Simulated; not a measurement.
# CH₃AlCl₂: one molecule under many settings, part 2 of 2

Gaussian basis; the settings change from run to run.

**7. B2PLYP/cc-pVTZ**

Options: charge -1, multiplicity 2.

in.yaml reads:

```yaml
crystal:
  periodic: [false, false, false]
  atoms:
    - {symbol: Al, position_ang: [-0.638718, 0.884591, -0.102603]}
    - {symbol: C, position_ang: [0.755633, -0.506675, 0.031859]}
    - {symbol: Cl, position_ang: [1.369208, -1.079437, 1.559779]}
    - {symbol: Cl, position_ang: [-0.728723, -1.519886, -0.522193]}
    - {symbol: H, position_ang: [-0.749115, 1.639954, -1.485804]}
    - {symbol: H, position_ang: [-1.442189, 1.212881, 1.213160]}
    - {symbol: H, position_ang: [1.495103, -0.699427, -0.739898]}
basis:
  gaussian: {orbitals: cc-pVTZ}
total_charge: -1
magnetization: {spin_polarized: true, initial_magnetization: 1}
hamiltonian: {xc: {name: B2PLYP}}
```

Started as:

```console
$ dft run in.yaml --threads 2 --pin off --events-out ev --progress --plain --max-ram 4352MiB
```

The program printed:

```text
Functional definition: B2PLYP
  name "B2PLYP"
  cite "Grimme, J. Chem. Phys. 124, 034108 (2006) doi:10.1063/1.2148954"
  cite "Becke, Phys. Rev. A 38, 3098 (1988) doi:10.1103/PhysRevA.38.3098"
  cite "Lee, Yang & Parr, Phys. Rev. B 37, 785 (1988) doi:10.1103/PhysRevB.37.785"
  parameter a = 0.53
  parameter c = 0.27
  exchange = (1 - a)*b88_x + a*exact_x
  correlation = (1 - c)*lyp_c + c*(mp2_os + mp2_ss)
1019 factors; integrals over basis functions are off by at most 1.1e-3 eV
mean field evaluation 1: about -32709.6469 eV, gradient 1.6e1 eV
mean field evaluation 2: about -32709.8172 eV, gradient 1.6e1 eV
mean field evaluation 4: about -32711.5057 eV, gradient 2.7e0 eV
mean field evaluation 8: about -32711.5586 eV, gradient 1.7e-1 eV
mean field evaluation 16: about -32711.5601 eV, gradient 1.7e-2 eV
mean field evaluation 32: about -32710.9026 eV, gradient 6.7e0 eV
mean field -32711.56013886 eV, -1202.1276624114 hartree, gradient 9.1e-6 eV, S^2 0.757820; 2 other end points of the search recorded, 0 dependent functions left out
16 core orbitals not correlated: weight in the atoms' cores, before any rotation towards them, 1.000 or more for the frozen orbitals, at most 0.000 for the correlated occupied ones
reference -32711.56031159 eV, -1202.1276687588 hartree; 13, 12 occupied and 145, 146 virtual orbitals, 1019 factors
second order -21.93052723 eV of doubles, -0.00000000 eV of singles
Total energy: -32717.48155394 eV, -1202.3452704017 hartree
```

It took 11 s on 2 threads of Arm Neoverse V2, shared host.

⟨S²⟩ 0.758.

**8. B97/def2-TZVPP**

Edit in.yaml of step 7 so:

```diff
@@ -11,5 +11,4 @@
 basis:
-  gaussian: {orbitals: cc-pVTZ}
-total_charge: -1
-magnetization: {spin_polarized: true, initial_magnetization: 1}
-hamiltonian: {xc: {name: B2PLYP}}
+  gaussian: {orbitals: def2-TZVPP}
+hamiltonian: {xc: {name: B97}}
+output: {forces: true}
```

Launched as before.

The program printed:

```text
Functional definition: B97
  name "B97"
  cite "Becke, J. Chem. Phys. 107, 8554 (1997) doi:10.1063/1.475007"
  parameter cx = 0.1943
  parameter cx0 = 0.8094
  parameter cx1 = 0.5073
  parameter cx2 = 0.7481
  parameter css0 = 0.1737
  parameter css1 = 2.3487
  parameter css2 = -2.4868
  parameter cos0 = 0.9454
  parameter cos1 = 0.7471
  parameter cos2 = -4.5961
  exchange = spin_sum(e_x_unif_s*poly(b97_u_x, cx0, cx1, cx2)) + cx*exact_x
  correlation = spin_sum(e_c_pw_same_spin*poly(b97_u_same, css0, css1, css2))
      + integral(e_c_pw_opposite_spin*poly(b97_u_opposite, cos0, cos1, cos2))
1271 factors; their error is unknown
mean field evaluation 1: about -32721.5676 eV, gradient 3.5e1 eV
mean field evaluation 2: about -32717.6725 eV, gradient 5.2e1 eV
mean field evaluation 4: about -32724.5055 eV, gradient 1.2e0 eV
mean field evaluation 8: about -32724.5568 eV, gradient 2.6e-1 eV
mean field evaluation 16: about -32724.5569 eV, gradient 1.2e-5 eV
mean field -32724.55685021 eV, -1202.6052827440 hartree, gradient 1.4e-5 eV, S^2 0.000000; 0 other end points of the search recorded, 0 dependent functions left out
the calculation of the forces begins
reference -32724.55687659 eV, -1202.6052837134 hartree; 28, 28 occupied and 171, 171 virtual orbitals, 1271 factors
Total energy: -32724.55687659 eV, -1202.6052837134 hartree
Atom 0 at    -0.638718     0.884591    -0.102603 Å, force    -0.081769     0.155864    -0.003391 eV/Å
Atom 1 at     0.755633    -0.506675     0.031859 Å, force     0.178100     0.265092    -0.255357 eV/Å
Atom 2 at     1.369208    -1.079437     1.559779 Å, force     0.207707    -0.146180     0.413052 eV/Å
Atom 3 at    -0.728723    -1.519886    -0.522193 Å, force    -0.314747    -0.298031    -0.157176 eV/Å
Atom 4 at    -0.749115     1.639954    -1.485804 Å, force    -0.001692     0.009961     0.014474 eV/Å
Atom 5 at    -1.442189     1.212881     1.213160 Å, force     0.003159     0.014983    -0.013888 eV/Å
Atom 6 at     1.495103    -0.699427    -0.739898 Å, force     0.009242    -0.001689     0.002286 eV/Å
Dipole moment:     0.144719     0.028892    -0.169939 e Å
```

Run time: 8 s. Hardware: 2 threads of Arm Neoverse V2, shared host; peak memory 0.56 GiB.

Largest force 0.485 eV/Å, dipole 1.08 D.

**9. PBE0-DH/def2-mTZVP**

This run has coordinates scaled by 1.12, finite nuclei, the search for lower states set to full.

in.yaml reads:

```yaml
crystal:
  periodic: [false, false, false]
  atoms:
    - {symbol: Al, position_ang: [-0.715364, 0.990742, -0.114916]}
    - {symbol: C, position_ang: [0.846309, -0.567476, 0.035682]}
    - {symbol: Cl, position_ang: [1.533513, -1.208969, 1.746952]}
    - {symbol: Cl, position_ang: [-0.816170, -1.702273, -0.584856]}
    - {symbol: H, position_ang: [-0.839009, 1.836749, -1.664101]}
    - {symbol: H, position_ang: [-1.615252, 1.358426, 1.358739]}
    - {symbol: H, position_ang: [1.674515, -0.783358, -0.828686]}
basis:
  gaussian: {orbitals: def2-mTZVP, nuclear_model: gaussian}
hamiltonian: {xc: {name: PBE0-DH}}
scf: {lower_state_search: full}
```

Launched as before.

The program printed:

```text
Functional definition: PBE0-DH
  name "PBE0-DH"
  cite "Brémond & Adamo, J. Chem. Phys. 135, 024106 (2011) doi:10.1063/1.3604569"
  cite "Perdew, Burke & Ernzerhof, Phys. Rev. Lett. 77, 3865 (1996) doi:10.1103/PhysRevLett.77.3865"
  parameter a = 1/2
  parameter c = 1/8
  exchange = (1 - a)*pbe_x + a*exact_x
  correlation = (1 - c)*pbe_c + c*(mp2_os + mp2_ss)
846 factors; integrals over basis functions are off by at most 1.1e-3 eV
mean field evaluation 1: about -32709.1226 eV, gradient 1.2e1 eV
mean field evaluation 2: about -32709.1808 eV, gradient 1.2e1 eV
mean field evaluation 4: about -32709.7079 eV, gradient 1.7e0 eV
mean field evaluation 8: about -32709.7190 eV, gradient 6.3e-2 eV
mean field evaluation 16: about -32709.7190 eV, gradient 3.3e-5 eV
mean field -32709.71901368 eV, -1202.0600023087 hartree, gradient 6.9e-6 eV, S^2 0.000000; 0 other end points of the search recorded, 0 dependent functions left out
16 core orbitals not correlated: weight in the atoms' cores, before any rotation towards them, 1.000 or more for the frozen orbitals, at most 0.000 for the correlated occupied ones
reference -32709.71903536 eV, -1202.0600031054 hartree; 12, 12 occupied and 66, 66 virtual orbitals, 846 factors
second order -16.54911966 eV of doubles, -0.00000000 eV of singles
Total energy: -32711.78767531 eV, -1202.1360242217 hartree
```

Run time: 1.9 s. Hardware: 2 threads of Arm Neoverse V2, shared host.

**10. BLYP/cc-pVTZ**

Set apart from the defaults: atoms shaken by 0.08 Å, a grid of angular degree 11, the search for lower states set to full.

in.yaml reads:

```yaml
crystal:
  periodic: [false, false, false]
  atoms:
    - {symbol: Al, position_ang: [-0.672553, 0.664078, -0.020710]}
    - {symbol: C, position_ang: [0.681480, -0.477718, 0.102835]}
    - {symbol: Cl, position_ang: [1.323605, -1.115328, 1.461802]}
    - {symbol: Cl, position_ang: [-0.819870, -1.528289, -0.576555]}
    - {symbol: H, position_ang: [-0.645977, 1.591332, -1.436411]}
    - {symbol: H, position_ang: [-1.567175, 1.373135, 1.256965]}
    - {symbol: H, position_ang: [1.479360, -0.540644, -0.671184]}
basis:
  gaussian: {orbitals: cc-pVTZ, final_grid: {core_spheres: 5, valence_spheres: 4, degree: 11}}
hamiltonian: {xc: {name: BLYP}}
scf: {lower_state_search: full}
output: {forces: true}
```

Launched as before.

The program printed:

```text
Functional definition: BLYP
  name "BLYP"
  cite "Becke, Phys. Rev. A 38, 3098 (1988) doi:10.1103/PhysRevA.38.3098"
  cite "Lee, Yang & Parr, Phys. Rev. B 37, 785 (1988) doi:10.1103/PhysRevB.37.785"
  parameter beta = 0.0042
  parameter a = 0.04918
  parameter b = 0.132
  parameter c = 0.2533
  parameter d = 0.349
  exchange = b88_x(beta = beta)
  correlation = lyp_c(a = a, b = b, c = c, d = d)
1163 factors; their error is unknown
mean field evaluation 1: about -32720.1100 eV, gradient 5.7e1 eV
mean field evaluation 2: about -32702.0232 eV, gradient 9.4e1 eV
mean field evaluation 4: about -32727.6383 eV, gradient 4.1e0 eV
mean field evaluation 8: about -32727.6887 eV, gradient 7.4e-1 eV
mean field evaluation 16: about -32727.6591 eV, gradient 2.3e-4 eV
mean field -32727.65909417 eV, -1202.7192881065 hartree, gradient 3.6e-5 eV, S^2 0.000000; 0 other end points of the search recorded, 0 dependent functions left out
the calculation of the forces begins
reference -32727.65958469 eV, -1202.7193061329 hartree; 28, 28 occupied and 146, 146 virtual orbitals, 1163 factors
Total energy: -32727.65958469 eV, -1202.7193061329 hartree
Atom 0 at    -0.672553     0.664078    -0.020710 Å, force    -3.858885     5.293325    -0.414340 eV/Å
Atom 1 at     0.681480    -0.477718     0.102835 Å, force     3.461757    -0.919771    -2.171604 eV/Å
Atom 2 at     1.323605    -1.115328     1.461802 Å, force     1.427888    -1.537639     3.379657 eV/Å
Atom 3 at    -0.819870    -1.528289    -0.576555 Å, force    -0.731546    -1.310931    -0.669402 eV/Å
Atom 4 at    -0.645977     1.591332    -1.436411 Å, force    -0.051536    -0.656784     0.749288 eV/Å
Atom 5 at    -1.567175     1.373135     1.256965 Å, force     0.646964    -0.855575    -0.783893 eV/Å
Atom 6 at     1.479360    -0.540644    -0.671184 Å, force    -0.894642    -0.012624    -0.089706 eV/Å
Dipole moment:     0.301386    -0.320116    -0.019460 e Å
```

Wall time 1.3 s (2 threads of Arm Neoverse V2, shared host).

Largest force 6.564 eV/Å, dipole 2.11 D.

**11. The runs in one table**

```csv
level,charge,multiplicity,geometry,functions,energy (eV),time
HF/ANO-RCC-VTZP,0,1,relaxed,174,-32758.462,68 s
B97M-V/def2-SVPD,0,1,relaxed,122,-32709.268,7 s
rPW86-PBE/pcseg-2,0,1,scaled,174,-32756.117,4.2 s
HSE06/STO-3G,0,1,shaken,35,-32349.357,0.7 s
BHLYP/STO-3G,0,1,relaxed,35,-32363.702,0.6 s
B2PLYP/cc-pVTZ,-1,2,relaxed,174,-32717.482,11 s
B97/def2-TZVPP,0,1,relaxed,199,-32724.557,8 s
PBE0-DH/def2-mTZVP,0,1,scaled,94,-32711.788,1.9 s
BLYP/cc-pVTZ,0,1,shaken,174,-32727.660,1.3 s
```

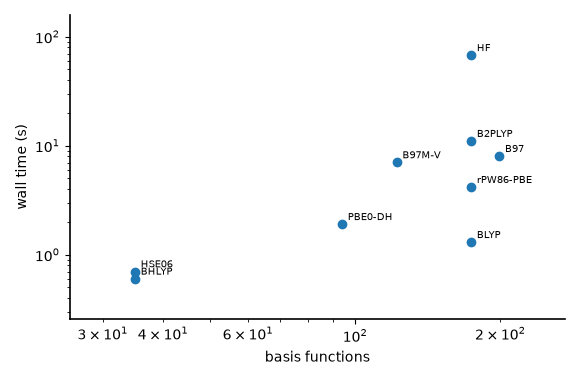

Wall time against the number of basis functions (shared host).

**12. Summary of results**

This closing draws on all 2 parts.

| quantity | value |
| --- | --- |
| runs | 9 |
| quickest | BHLYP/STO-3G, 0.6 s |
| slowest | HF/ANO-RCC-VTZP, 68 s |
| spread of total energies, same state and geometry | 394.8 eV |
| dipole, same state and geometry | 1.08 to 2.22 D |

HF/ANO-RCC-VTZP took 113 times as long as BHLYP/STO-3G. The jobs differ in tasks and options as well as level. The totals spread over 395 eV; they can't be compared across methods or bases. Some of these runs are scalar-relativistic and others not, which shifts the totals of all-electron atoms past neon by eV; core potentials, where a basis has them, take the core out of the total altogether. At the PBE0-D4/def2-TZVP geometry and in the same state, runs without warnings or point charges leave forces up to 2.75 eV/Å (BHLYP/STO-3G), against 9.3 eV/Å where the atoms were moved.
